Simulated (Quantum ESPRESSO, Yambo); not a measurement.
# One-shot and iterated GW across 6 crystals

How far do iterated schemes move the gap beyond G0W0, and is the step the same for all crystals?

Gaps and energies not marked as measured are computed: Yambo 5.3.0, plane waves, norm-conserving files.

The database entry behind the starting cell differs from later determinations by our own check (about 0.1 % long), so it need not match the best structure at ambient conditions.

### 1. Method

Loops that did not settle are left out of this table. Each loop was run until the gap settled to 0.01 to 0.02 eV. evGW0 updates the levels in G alone, evGW those in G and W, QSGW levels and orbitals. Where a scheme ran at other bands or cutoff, its change from its own G0W0 step is added to the G0W0 column.

One of the inputs, for CdSe (F-43m):

```
HF_and_locXC
gw0
dyson
ppa
em1d
rim_cut
RandQpts= 1000000
RandGvec= 1 RL
EXXRLvcs= 104 Ry
VXCRLvcs= 416 Ry
Chimod= "HARTREE"
% BndsRnXp
 1 | 107 |
%
NGsBlkXp= 11 Ry
% LongDrXp
 1 | 1 | 1 |
%
% GbndRnge
 1 | 107 |
%
DysSolver= "n"
ExtendOut
PPAPntXp= 27.21138 eV
% QPkrange
 1 | 8 | 14 | 26 |
%
```

### 2. The crystals

| crystal | space group | atoms | Å³/atom | start | mesh | bands | screening cutoff (eV) |
| --- | --- | --- | --- | --- | --- | --- | --- |
| CdSe (F-43m) | F-43m | 2 | 28.9 | PBE | 4×4×4 | 107 | 149.7 |
| Si3N4 (Fd-3m) | Fd-3m | 14 | 8.4 | PBE | 4×4×4 | 206 | 122.5 |
| MgO (Periclase) | Fm-3m | 2 | 9.4 | PBE | 4×4×4 | 86 | 210.9 |
| SrCl2 (Fm-3m) | Fm-3m | 3 | 28.3 | PBE | 4×4×4 | 101 | 95.2 |
| WS2 (Tungstenite) | P6_3/mmc | 6 | 18.2 | PBE | 6×6×2 | 101 | 74.8 |
| Mg2Si (Fm-3m) | Fm-3m | 3 | 21.3 | PBE | 4×4×4 | 106 | 122.5 |

### 3. Gaps on the mesh

In eV.

| crystal | start | G0W0 | evGW0 | evGW |
| --- | --- | --- | --- | --- |
| CdSe (F-43m) | 0.55 | 1.14 | 1.22 | 1.39 |
| Si3N4 (Fd-3m) | 3.40 | 4.36 | 4.52 | 4.90 |
| MgO (Periclase) | 4.73 | 6.96 | 7.24 | 7.97 |
| SrCl2 (Fm-3m) | 5.34 | 7.47 | 7.74 | 8.55 |
| WS2 (Tungstenite) | 1.05 | 1.40 | 1.46 | 1.60 |
| Mg2Si (Fm-3m) | 0.20 | 0.61 | 0.65 | 0.72 |

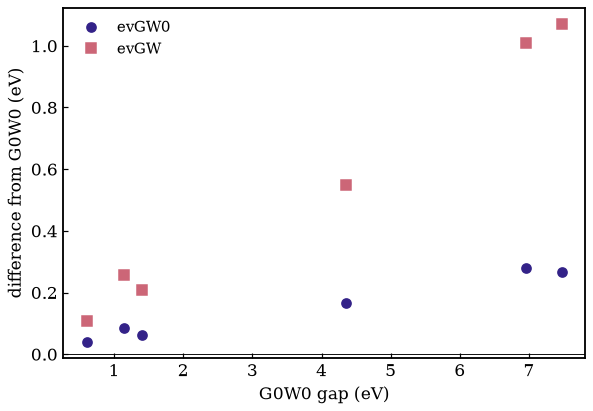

Each treatment against G0W0.

### 4. Differences

| treatment | crystals | mean change from G0W0 (eV) | least | most | mean change (% of the gap) |
| --- | --- | --- | --- | --- | --- |
| evGW0 | 6 | +0.15 | +0.04 | +0.28 | +5 |
| evGW | 6 | +0.53 | +0.11 | +1.07 | +16 |

### 5. Summary of results

```
crystals           : 6
nearest to G0W0    : evGW0, +0.15 eV on average
farthest from G0W0 : evGW, +0.53 eV on average
```

Against G0W0 the mean changes are +0.15 eV (evGW0) and +0.53 eV (evGW). Updating W usually weakens the screening, since the gap it sees is wider. Relative to its gap, CdSe (F-43m) responds most to evGW: +0.26 eV on 1.14 eV. For evGW0 the change grows with the gap (correlation 0.99). For evGW the change grows with the gap (correlation 0.99). Vertex terms are left out. For CdSe, SrCl2 and WS2: the many-body steps are scalar-relativistic: spin-orbit coupling is not in them.

Wall times in the study that this comes from, which may hold more runs than are used here (PBE), on shared hosts:

| program | run | formula | atoms | k-mesh | cutoff | bands | hardware | runs | wall time |
| --- | --- | --- | --- | --- | --- | --- | --- | --- | --- |
| Quantum ESPRESSO's pw.x | SCF | Mg2Si | 3 | 6×6×6 | 76 Ry | – | 8 MPI ranks of Arm Neoverse V2 | 1 | 3.4 s |
| Quantum ESPRESSO's pw.x | bands at fixed density | Mg2Si | 3 | – | 76 Ry | – | 8 MPI ranks of Arm Neoverse V2 | 1 | 3 s |
| Quantum ESPRESSO's pw.x | states at fixed density | Mg2Si | 3 | 4×4×4 | 76 Ry | 106 | 8 MPI ranks of Arm Neoverse V2 | 1 | 4 s |
| Quantum ESPRESSO's pw.x | SCF | WS2 | 6 | 6×6×2 | 62 Ry to 74 Ry | – | 8 MPI ranks of AMD EPYC 7R43 (Zen 3) | 2 | 20 to 21 s each |
| Quantum ESPRESSO's pw.x | bands at fixed density | WS2 | 6 | – | 62 Ry | – | 8 MPI ranks of AMD EPYC 7R43 (Zen 3) | 1 | 24 s |
| Quantum ESPRESSO's pw.x | states at fixed density | WS2 | 6 | 6×6×2 | 62 Ry | 101 | 8 MPI ranks of AMD EPYC 7R43 (Zen 3) | 1 | 16 s |
| Quantum ESPRESSO's pw.x | SCF | SrCl2; MgO; CdSe | 2 to 3 | 6×6×6 to 8×8×8 | 56 Ry to 104 Ry | – | 4 MPI ranks of Arm Neoverse V1 | 3 | 2.2 to 19 s each |
| Quantum ESPRESSO's pw.x | bands at fixed density | SrCl2; MgO; CdSe | 2 to 3 | – | 56 Ry to 104 Ry | – | 4 MPI ranks of Arm Neoverse V1 | 3 | 1.4 to 13 s each |
| Quantum ESPRESSO's pw.x | states at fixed density | SrCl2; MgO; CdSe | 2 to 3 | 4×4×4 | 56 Ry to 104 Ry | 86 to 107 | 4 MPI ranks of Arm Neoverse V1 | 3 | 2 to 17 s each |
| Quantum ESPRESSO's pw.x | SCF | Si3N4 | 14 | 4×4×4 | 72 Ry | – | 16 MPI ranks of Arm Neoverse V2 | 1 | 9.2 s |
| Quantum ESPRESSO's pw.x | bands at fixed density | Si3N4 | 14 | – | 72 Ry | – | 16 MPI ranks of Arm Neoverse V2 | 1 | 14 s |
| Quantum ESPRESSO's pw.x | states at fixed density | Si3N4 | 14 | 4×4×4 | 72 Ry | 206 | 16 MPI ranks of Arm Neoverse V2 | 1 | 17 s |

Each time is that of one step. Some steps read the files of earlier runs, which need not all be listed here.

[Logs are printed without paths, hosts, clocks, repeated set-up lines and the standing remarks that a program may print on its own settings, such as how far it seeks lower states.]

[Left out beforehand: crystals with runaway screening, known faults of the files or negative or very small gaps, and measured values struck by readers.]

[Hosts, paths, dates, database ids (printed as entryN), source tags and the programs' standing remarks are cut or masked in the printed files.]

[This study's Quantum ESPRESSO runs used version 7.5.]
